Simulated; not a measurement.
# BaPbO$_{3}$: what the fields show

Input file:

```
crystal:
  lattice:
    - [4.362221, 0.0, 0.0]
    - [0.0, 4.362221, 0.0]
    - [0.0, 0.0, 4.362221]
  atoms:
    - { symbol: Pb, position: [0.0, 0.0, 0.0] }
    - { symbol: Ba, position: [0.5, 0.5, 0.5] }
    - { symbol: O, position: [0.5, 0.0, 0.0] }
    - { symbol: O, position: [0.0, 0.0, 0.5] }
    - { symbol: O, position: [0.0, 0.5, 0.0] }
hamiltonian:
  xc: r2scan
  pseudopotentials: { kind: paw_fr }
magnetization:
  noncollinear: true
  spin_orbit: true
kpoints:
  mp_grid: { grid: [6, 6, 6] }
  band_path:
    path:
      - [[0.0, 0.0, 0.0], [0.0, 0.5, 0.0], [0.5, 0.5, 0.0], [0.0, 0.0, 0.0], [0.5, 0.5, 0.5], [0.0, 0.5, 0.0]]
      - [[0.5, 0.5, 0.0], [0.5, 0.5, 0.5]]
    npoints: 14
scf:
  occupations: { method: fermi_dirac, width: 0.05 }
  n_extra_bands: 12
output:
  forces: true
  stress: true
  eigenvalues: true
  fatbands: false
  write_density: true
  write_potential: true
  elf: true
  volumetric_format: npy
```

Command:

```sh
dft run input.yaml --threads 2 --pin off --max-ram 5632MiB --backend cpu --events-out ev --progress --plain --runs-dir out
```

Below, planes, directions and counts refer to the conventional cell (a = 4.36 Å, b = 4.36 Å, c = 4.36 Å, α = 90.00°, β = 90.00°, γ = 90.00°).

Space group Pm-3m; a structure from a database of computed crystals, not necessarily the ambient phase; computed pressure about −5 GPa in this cell.

Theory: Kohn-Sham DFT of a periodic cell, r2SCAN, spin-orbit coupling, built-in PAW.

In a PAW calculation such maps are meaningful between the atoms, not at the nuclei.

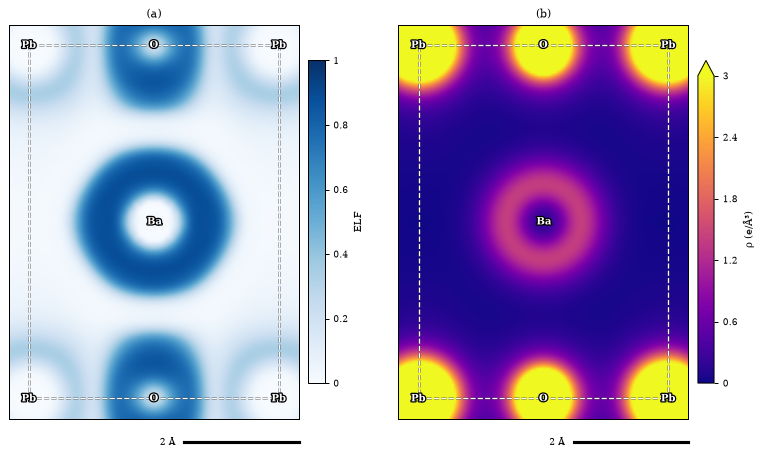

Figure 1. (a) ELF; (b) valence pseudo-density on the (011) plane of the conventional cell.

Question: What do the fields say about this system?

Answer: The section cuts through Pb, Ba and O sites. Pb–O (2.18 Å): ρ at the midpoint is about 0.59 e/Å³; the ELF peaks at about 0.75 in the valence shell of O, 0.6 Å from its nucleus, and drops to about 0.20 between the two atoms. Ba–O (3.08 Å): ρ at the midpoint is about 0.11 e/Å³; the ELF is about 0.05 at the midpoint; no shared electron pair shows on this line. Between the atoms the lowest density in this plane is 0.02 e/Å³. The features right at Ba lie inside the PAW spheres, where the map follows smoothed inner orbitals and isn't to be read closely.

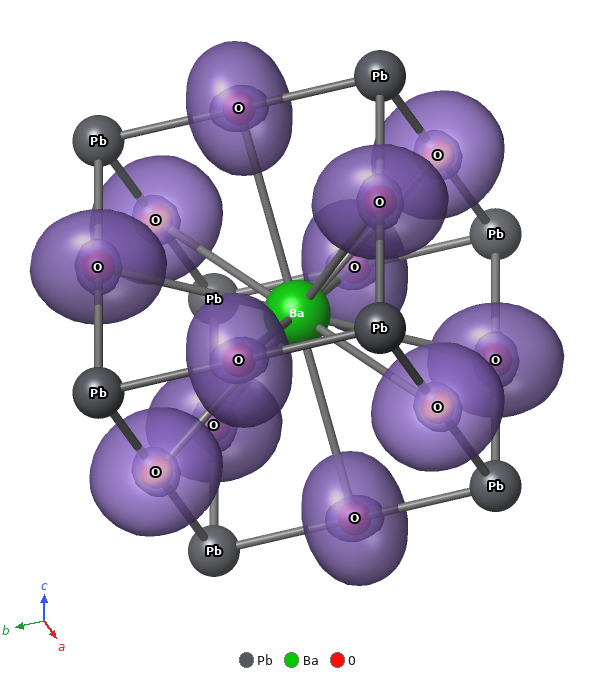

Figure 2. Isosurface of the electron localisation function at 0.7 (purple), seen at an oblique angle. Core shells and regions of very low density are left out. Sticks mark near contacts.

Question: Where are the electrons localised?

Answer: The ELF exceeds this value in three regions wrapped around O (the valence shell of each), counted in one cell of 5 atoms. Any copies at cell faces, edges or corners count once.

Question: Does the calculation make it a metal, or give it a gap?

Answer: It is metallic or semimetallic at this level of theory: no gap opens.

The r2SCAN band structure with spin-orbit coupling behind this (5 atoms in its input) took 60 s of wall time on 2 threads of Arm Neoverse V2, with a peak memory of 0.99 GiB. The host was shared, and the program was a development build.
